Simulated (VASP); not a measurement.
**ScAgTe4Pb2: the relaxed cell at several levels**

Aim: relax ScAgTe4Pb2 with several functionals, and compare the cells. The levels: PBE, LDA, PBEsol, r2SCAN and PBE + D3(BJ). The cell is invented: it takes the structure of a Materials Project entry for AgSbPb2S4 (space group 139 there), with some of its atoms replaced by other elements, volume scaled by an estimate. It may not be a known or stable phase.

Main program and level: VASP 6.6.1; PBE; plane waves and PAW (Pb_d, Te, Ag, Sc_sv), in the first sound run; inputs show where later runs differ.

## (1) The structure

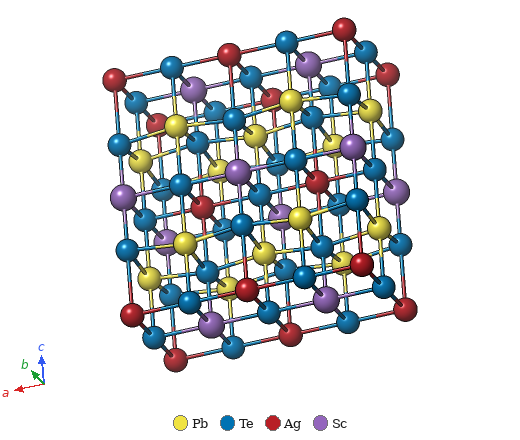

The starting structure, seen from a free direction (lead yellow, tellurium blue, silver red, scandium purple). 2×1×1 cells are drawn. This picture shows the conventional cell, with its axes. Some periodic images of atoms are drawn too.

Structure file:

```cif
data_structure
_symmetry_space_group_name_H-M 'P 1'
_symmetry_Int_Tables_number 1
_cell_length_a 7.5775
_cell_length_b 7.5775
_cell_length_c 7.5775
_cell_angle_alpha 133.498
_cell_angle_beta 133.498
_cell_angle_gamma 67.874
_cell_volume 225.01
loop_
_atom_site_label
_atom_site_type_symbol
_atom_site_fract_x
_atom_site_fract_y
_atom_site_fract_z
_atom_site_occupancy
Pb1 Pb 0.25000 0.75000 0.50000 1
Pb2 Pb 0.75000 0.25000 0.50000 1
Te3 Te 0.00000 0.50000 0.50000 1
Te4 Te 0.27547 0.27547 0.00000 1
Te5 Te 0.50000 0.00000 0.50000 1
Te6 Te 0.72453 0.72453 0.00000 1
Ag7 Ag 0.00000 0.00000 0.00000 1
Sc8 Sc 0.50000 0.50000 0.00000 1
```

## (2) Rough relaxation of the start cell

The start is only an estimate, so a cheap relaxation brings it near a minimum before any careful run. PBE, the usual starting point, adds the gradient of the density.

The input, INCAR:

```
SYSTEM = ScAgTe4Pb2
PREC = Normal
ENCUT = 400
EDIFF = 1E-05
NELM = 60
ISMEAR = -1
SIGMA = 0.05
LREAL = .FALSE.
ALGO = Fast
GGA = PE
NBANDS = 45
LORBIT = 11
LWAVE = .FALSE.
LCHARG = .FALSE.
KPAR = 4
IBRION = 2
NSW = 40
ISIF = 3
EDIFFG = -0.04
```

The input, POSCAR:

```
ScAgTe4Pb2
1.0
   -2.9912940000      2.9912940000      6.2866690000
    2.9912940000     -2.9912940000      6.2866690000
    2.9912940000      2.9912940000     -6.2866690000
Pb Te Ag Sc
2 4 1 1
Direct
    0.2500000000      0.7500000000      0.5000000000
    0.7500000000      0.2500000000      0.5000000000
    0.0000000000      0.5000000000      0.5000000000
    0.2754730000      0.2754730000      0.0000000000
    0.5000000000      0.0000000000      0.5000000000
    0.7245270000      0.7245270000      0.0000000000
    0.0000000000      0.0000000000      0.0000000000
    0.5000000000      0.5000000000      0.0000000000
```

The input, KPOINTS:

```
Automatic mesh
0
Gamma
4 4 4
0 0 0
```

PAW data sets: Pb_d, Te, Ag and Sc_sv (PBE family, release 64).

Run with:

```
$ mpirun -np 4 vasp_std
```

The log of the run:

```text
[banner, memory and clock lines left out]
running    4 mpi-ranks, on    1 nodes
 distrk:  each k-point on    1 cores,    4 groups
 distr:  one band on    1 cores,    1 groups

 POSCAR found type information on POSCAR PbTeAgSc
 POSCAR found :  4 types and       8 ions
 LDA part: xc-table for (Slater+PW92), standard interpolation
 POSCAR, INCAR and KPOINTS ok, starting setup
 FFT: planning ... GRIDC
 FFT: planning ... GRID_SOFT
 FFT: planning ... GRID
 WAVECAR not read
 entering main loop
       N       E                     dE             d eps       ncg     rms          rms(c)
DAV:   1     0.749983804549E+03    0.74998E+03   -0.27779E+04  1202   0.131E+03
DAV:   2     0.607864616165E+02   -0.68920E+03   -0.67730E+03  1170   0.423E+02
DAV:   3    -0.288704597215E+02   -0.89657E+02   -0.86968E+02  1652   0.171E+02
DAV:   4    -0.337862226263E+02   -0.49158E+01   -0.48687E+01  1676   0.423E+01
DAV:   5    -0.339652088921E+02   -0.17899E+00   -0.17854E+00  1948   0.914E+00    0.111E+01
RMM:   6    -0.319882999843E+02    0.19769E+01   -0.62292E+00  1348   0.124E+01    0.585E+00
RMM:   7    -0.320698929831E+02   -0.81593E-01   -0.22749E+00  1454   0.482E+00    0.311E+00
RMM:   8    -0.320344411692E+02    0.35452E-01   -0.42726E-01  1393   0.452E+00    0.247E+00
RMM:   9    -0.320128913401E+02    0.21550E-01   -0.10146E-01  1512   0.197E+00    0.689E-01
RMM:  10    -0.320051878687E+02    0.77035E-02   -0.77035E-02  1567   0.130E+00    0.233E-01
RMM:  11    -0.320060702884E+02   -0.88242E-03   -0.19277E-02  1613   0.661E-01    0.130E-01
RMM:  12    -0.320064259551E+02   -0.35567E-03   -0.85486E-03  1630   0.356E-01    0.726E-02
RMM:  13    -0.320067286957E+02   -0.30274E-03   -0.40188E-03  1475   0.219E-01    0.201E-02
RMM:  14    -0.320069914202E+02   -0.26272E-03   -0.28252E-03  1423   0.141E-01    0.208E-02
RMM:  15    -0.320071411755E+02   -0.14976E-03   -0.15860E-03  1149   0.981E-02    0.315E-02
RMM:  16    -0.320072497179E+02   -0.10854E-03   -0.11647E-03  1003   0.711E-02    0.283E-02
RMM:  17    -0.320073028840E+02   -0.53166E-04   -0.64333E-04   939   0.551E-02    0.257E-02
RMM:  18    -0.320073438254E+02   -0.40941E-04   -0.49969E-04   897   0.427E-02    0.224E-02
RMM:  19    -0.320073672915E+02   -0.23466E-04   -0.28288E-04   850   0.338E-02    0.217E-02
RMM:  20    -0.320074004963E+02   -0.33205E-04   -0.27022E-04   813   0.269E-02    0.286E-02
RMM:  21    -0.320073988556E+02    0.16407E-05   -0.11481E-04   785   0.243E-02    0.217E-02
RMM:  22    -0.320074039337E+02   -0.50781E-05   -0.11117E-04   770   0.182E-02    0.166E-02
RMM:  23    -0.320074047367E+02   -0.80297E-06   -0.53084E-05   735   0.188E-02
   1 F= -.32007405E+02 E0= -.32004506E+02  d E =-.320074E+02
 curvature:   0.00 expect dE= 0.000E+00 dE for cont linesearch  0.000E+00
 trial: gam= 0.00000 g(F)=  0.567E-02 g(S)=  0.181E+01 ort = 0.000E+00 (trialstep = 0.100E+01)
 search vector abs. value=  0.182E+01
 bond charge predicted
       N       E                     dE             d eps       ncg     rms          rms(c)
DAV:   1    -0.520401210247E+02   -0.20033E+02   -0.59526E+02  1375   0.265E+02    0.413E+01
RMM:   2    -0.570851340868E+02   -0.50450E+01   -0.93505E+01  1356   0.715E+01    0.171E+01
RMM:   3    -0.420970129990E+02    0.14988E+02   -0.14275E+01  1316   0.307E+01    0.121E+01
RMM:   4    -0.325113396731E+02    0.95857E+01   -0.18978E+01  1329   0.257E+01    0.446E+00
RMM:   5    -0.325982006696E+02   -0.86861E-01   -0.35412E+00  1515   0.103E+01    0.376E+00
RMM:   6    -0.331807001698E+02   -0.58250E+00   -0.16991E+00  1460   0.741E+00    0.359E+00
RMM:   7    -0.326029270039E+02    0.57777E+00   -0.27851E-01  1369   0.432E+00    0.183E+00
RMM:   8    -0.324768730508E+02    0.12605E+00   -0.51768E-01  1459   0.318E+00    0.612E-01
RMM:   9    -0.324718884130E+02    0.49846E-02   -0.44359E-02  1617   0.130E+00    0.206E-01
RMM:  10    -0.324739106506E+02   -0.20222E-02   -0.19850E-02  1740   0.520E-01    0.141E-01
RMM:  11    -0.324742606866E+02   -0.35004E-03   -0.38970E-03  1577   0.327E-01    0.118E-01
RMM:  12    -0.324738982986E+02    0.36239E-03   -0.19173E-03  1386   0.226E-01    0.402E-02
RMM:  13    -0.324739673797E+02   -0.69081E-04   -0.88229E-04  1427   0.115E-01    0.327E-02
RMM:  14    -0.324739777661E+02   -0.10386E-04   -0.23344E-04  1132   0.653E-02    0.270E-02
RMM:  15    -0.324740027947E+02   -0.25029E-04   -0.13130E-04   964   0.499E-02    0.261E-02
RMM:  16    -0.324739850749E+02    0.17720E-04   -0.12250E-04  1011   0.399E-02    0.487E-03
RMM:  17    -0.324739893741E+02   -0.42992E-05   -0.51118E-05   811   0.307E-02
   2 F= -.32473989E+02 E0= -.32473248E+02  d E =-.466585E+00
 trial-energy change:   -0.466585  1 .order   -0.577152   -1.815467    0.661162
 step:   0.6742(harm=  0.7330)  dis= 0.00788  next Energy=   -32.585516 (dE=-0.578E+00)
 bond charge predicted
       N       E                     dE             d eps       ncg     rms          rms(c)
DAV:   1    -0.345317486214E+02   -0.20578E+01   -0.54549E+01  1370   0.683E+01    0.841E+00
RMM:   2    -0.327884571203E+02    0.17433E+01   -0.46437E+00  1230   0.184E+01    0.285E+00
RMM:   3    -0.325772193237E+02    0.21124E+00   -0.16129E+00  1310   0.848E+00    0.157E+00
RMM:   4    -0.325760954657E+02    0.11239E-02   -0.29938E-01  1462   0.330E+00    0.898E-01
RMM:   5    -0.325771083405E+02   -0.10129E-02   -0.84557E-02  1534   0.165E+00    0.358E-01
RMM:   6    -0.325778373152E+02   -0.72897E-03   -0.27512E-02  1510   0.107E+00    0.344E-01
RMM:   7    -0.325781085034E+02   -0.27119E-03   -0.71633E-03  1573   0.569E-01    0.178E-01
RMM:   8    -0.325780369583E+02    0.71545E-04   -0.47199E-03  1549   0.343E-01    0.720E-02
RMM:   9    -0.325780958960E+02   -0.58938E-04   -0.10256E-03  1528   0.180E-01    0.552E-02
RMM:  10    -0.325780995756E+02   -0.36796E-05   -0.72587E-04  1158   0.119E-01    0.269E-02
RMM:  11    -0.325781181097E+02   -0.18534E-04   -0.23081E-04  1162   0.782E-02    0.323E-02
RMM:  12    -0.325781160825E+02    0.20271E-05   -0.18720E-04  1023   0.548E-02    0.121E-02
RMM:  13    -0.325781206852E+02   -0.46027E-05   -0.65845E-05   857   0.386E-02
   3 F= -.32578121E+02 E0= -.32576934E+02  d E =-.570716E+00
 curvature:  -0.35 expect dE=-0.296E-03 dE for cont linesearch -0.897E-05
 trial: gam=-0.00330 g(F)=  0.144E-08 g(S)=  0.849E-03 ort = 0.683E-02 (trialstep = 0.935E+00)
 search vector abs. value=  0.824E-03
 reached required accuracy - stopping structural energy minimisation
```

Run time: 2.9 min. Hardware: 4 MPI ranks of AMD EPYC 7R43, shared host; peak memory 1.1 GiB; 10 min of CPU time.

The logs omit lines about the potential files and the build; timing stands in the text.

OUTCAR, selected parts (step 2):

```text
ion  position               nearest neighbor table
   1  0.250  0.750  0.500-   4 3.01   6 3.01   4 3.01   6 3.01   5 3.14   3 3.14
   2  0.750  0.250  0.500-   4 3.01   6 3.01   4 3.01   6 3.01   5 3.14   3 3.14
   3  0.000  0.500  0.500-   7 2.99   8 2.99   7 2.99   8 2.99   1 3.14   2 3.14
   4  0.275  0.275  0.000-   8 2.82   2 3.01   1 3.01   1 3.01   2 3.01   7 3.46
   5  0.500  0.000  0.500-   7 2.99   8 2.99   8 2.99   7 2.99   1 3.14   2 3.14
   6  0.725  0.725  0.000-   8 2.82   2 3.01   1 3.01   1 3.01   2 3.01   7 3.46
   7  0.000  0.000  0.000-   3 2.99   5 2.99   3 2.99   5 2.99   4 3.46   6 3.46
   8  0.500  0.500  0.000-   4 2.82   6 2.82   5 2.99   3 2.99   5 2.99   3 2.99

  LATTYP: Found a body centered tetragonal cell.
 ALAT       =     5.9825880000
 C/A-ratio  =     2.1016553371

 Subroutine GETGRP returns: Found 16 space group operations
 (whereof 16 operations were pure point group operations)

The static configuration has the point symmetry D_4h.

 Found     13 irreducible k-points:

   k-points           NKPTS =     13   k-points in BZ     NKDIM =     13   number of bands    NBANDS=     45

   dimension x,y,z NGX =    40 NGY =   40 NGZ =   40
   dimension x,y,z NGXF=    80 NGYF=   80 NGZF=   80

   ENCUT  =  400.0 eV  29.40 Ry    5.42 a.u.  12.36 12.36 12.36*2*pi/ulx,y,z

   NELECT =      74.0000    total number of electrons

 k-points in reciprocal lattice and weights: Automatic mesh
   0.00000000  0.00000000  0.00000000       0.016
   0.25000000 -0.00000000  0.00000000       0.125
   0.50000000 -0.00000000  0.00000000       0.062
   0.25000000  0.25000000  0.00000000       0.125
   0.50000000  0.25000000  0.00000000       0.250
  -0.25000000  0.25000000  0.00000000       0.062
   0.50000000  0.50000000  0.00000000       0.031
   0.25000000  0.25000000  0.25000000       0.031
  -0.25000000  0.25000000  0.25000000       0.062
   0.50000000  0.50000000  0.25000000       0.062
  -0.25000000  0.50000000  0.25000000       0.125
  -0.25000000 -0.25000000  0.25000000       0.031
   0.50000000  0.50000000  0.50000000       0.016

 average (electrostatic) potential at core
       1 -92.0611       2 -92.0611       3 -88.6169       4 -88.6141       5 -88.6169
       6 -88.6141       7 -72.7790       8 -46.9994

 E-fermi :   5.8000

 k-point     1 :       0.0000    0.0000    0.0000
  band No.  band energies     occupation
    ...
     33       2.9615      2.00000
     34       4.5154      2.00000
     35       4.5154      2.00000
     36       4.5323      2.00000
     37       4.9630      2.00000
     38       5.9259      0.14916
     39       6.0936      0.00561
     40       6.3138      0.00007
     41       6.3138      0.00007
     42       6.4178      0.00001
    ...

 k-point     2 :       0.2500   -0.0000    0.0000
  band No.  band energies     occupation
    ...
     33       3.5975      2.00000
     34       4.0012      2.00000
     35       4.1818      2.00000
     36       4.3771      2.00000
     37       4.5787      2.00000
     38       6.3005      0.00009
     39       6.4065      0.00001
     40       6.5204      0.00000
     41       6.5480      0.00000
     42       6.8463      0.00000
    ...

 k-point     3 :       0.5000   -0.0000    0.0000
  band No.  band energies     occupation
    ...
     33       3.4385      2.00000
     34       3.6681      2.00000
     35       4.3377      2.00000
     36       4.4021      2.00000
     37       4.9771      2.00000
     38       6.2862      0.00012
     39       6.5859      0.00000
     40       6.6740      0.00000
     41       6.7810      0.00000
     42       7.2553      0.00000
    ...

  Total        0.1409698      0.1409698     -0.3178958      0.0000000      0.0000000      0.0000000
  in kB        0.8935209      0.8935209     -2.0149460      0.0000000      0.0000000      0.0000000
  external PRESSURE =      -0.0759681 kB  Pullay stress =       0.0000000 kB

  energy-cutoff  :      400.00
  volume of cell :      252.77
      direct lattice vectors                 reciprocal lattice vectors
    -3.129365298  3.129365298  6.452966336     0.000000000  0.159776809  0.077483745
     3.129365298 -3.129365298  6.452966336     0.159776809  0.000000000  0.077483745
     3.129365298  3.129365298 -6.452966336     0.159776809  0.159776809  0.000000000

 POSITION                                       TOTAL-FORCE (eV/Angst)
 -----------------------------------------------------------------------------------
      3.12937      0.00000      3.22648        -0.000000      0.000000     -0.000000
      0.00000      3.12937      3.22648        -0.000000      0.000000     -0.000000
      3.12937      0.00000      0.00000        -0.000000      0.000000     -0.000000
      0.00000      0.00000      3.54700        -0.000000     -0.000000     -0.000122
      0.00000      3.12937      0.00000        -0.000000      0.000000     -0.000000
      0.00000      0.00000      9.35893         0.000000      0.000000      0.000122
      0.00000      0.00000      0.00000        -0.000000      0.000000     -0.000000
      0.00000      0.00000      6.45297        -0.000000      0.000000     -0.000000
 -----------------------------------------------------------------------------------
    total drift:                               -0.000000     -0.000000      0.000000

  FREE ENERGIE OF THE ION-ELECTRON SYSTEM (eV)
  ---------------------------------------------------
  free  energy   TOTEN  =       -32.5781206852 eV

  energy  without entropy=      -32.5757478597  energy(sigma->0) =      -32.57693427

 reached required accuracy - stopping structural energy minimisation

 total charge
# of ion       s       p       d       tot
------------------------------------------
    1        1.458   0.598   9.838  11.894
    2        1.458   0.598   9.838  11.894
    3        1.361   2.006   0.016   3.384
    4        1.367   2.046   0.022   3.435
    5        1.361   2.006   0.016   3.384
    6        1.367   2.046   0.022   3.435
    7        0.269   0.131   9.286   9.687
    8        2.169   6.094   0.907   9.170
--------------------------------------------------
tot         10.812  15.527  29.945  56.284

[... 3 further parts left out ...]
```

The gap is read on the k-mesh alone, so it is an upper bound where the band edges lie off the mesh. This relaxation is a rough one on cheap settings, only to bring the start near its minimum. After so large a change of volume the plane waves of the start cell no longer fit, so the final stress carries a basis-set error. The run keeps the 16 symmetry operations of its start, so it cannot find a distortion of lower symmetry.

Relaxation path:

```csv
step,energy less that of the first step (eV),largest force (eV/Å),pressure (GPa),volume (Å³)
1,0.0000,0.2423,6.93,225.01
2,-0.4666,0.1155,-2.19,266.95
3,-0.5707,0.0001,-0.01,252.77
```

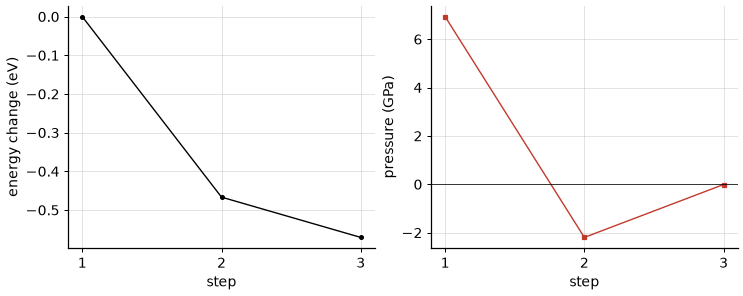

Energy and pressure along the relaxation.

```csv
"conventional cell, symmetrised",before,after,change
a (Å),5.983,6.259,+4.6 %
b (Å),5.983,6.259,+4.6 %
c (Å),12.573,12.906,+2.6 %
volume (Å³/atom),28.13,31.60,+12.3 %
```

Final coordinates:

```
Pb Te Ag Sc
1.0
    -3.12937    3.12937    6.45297
     3.12937   -3.12937    6.45297
     3.12937    3.12937   -6.45297
Pb Te Ag Sc
2 4 1 1
Cartesian
  3.1294 0.0000 3.2265
  0.0000 3.1294 3.2265
  3.1294 0.0000 0.0000
  0.0000 0.0000 3.5470
  0.0000 3.1294 0.0000
  0.0000 0.0000 9.3589
  0.0000 0.0000 0.0000
  0.0000 0.0000 6.4530
```

Numbers from this step:

* electrons: 74
* bands: 45
* irreducible k-points: 13
* symmetry operations: 16
* free energy (TOTEN): -32.58 eV
* energy at zero smearing: -32.58 eV
* Fermi energy: 5.8 eV
* pressure: -0.007597 GPa
* metallic: no
* valence top at k: 0.5, 0.5, 0
* conduction bottom at k: 0.5, 0.5, 0.5
* least direct gap at k: 0.5, 0.5, 0
* SCF cycles over all ionic steps: 53
* gap on the k-mesh: 0.2391 eV
* least direct gap on the k-mesh: 0.6913 eV

It ends with forces under 0.001 eV/Å and a pressure of -0.01 GPa.

(Continued in part 2 of 5.)

[Lines on the potential files, build, host, timing and source positions are cut from VASP's logs without a mark.]

[Logs are printed without paths, hosts, clocks, repeated set-up lines and the standing remarks that a program may print on its own settings, such as how far it seeks lower states.]

[Hosts, paths, dates, database ids (printed as entryN), source tags and the programs' standing remarks are cut or masked in the printed files.]

[A measured line is paired with the nearest computed mode of its activity, which favours agreement.]

[In band tables of VASP the shares of atoms and orbitals are scaled to a sum of 1 inside the atoms' spheres.]
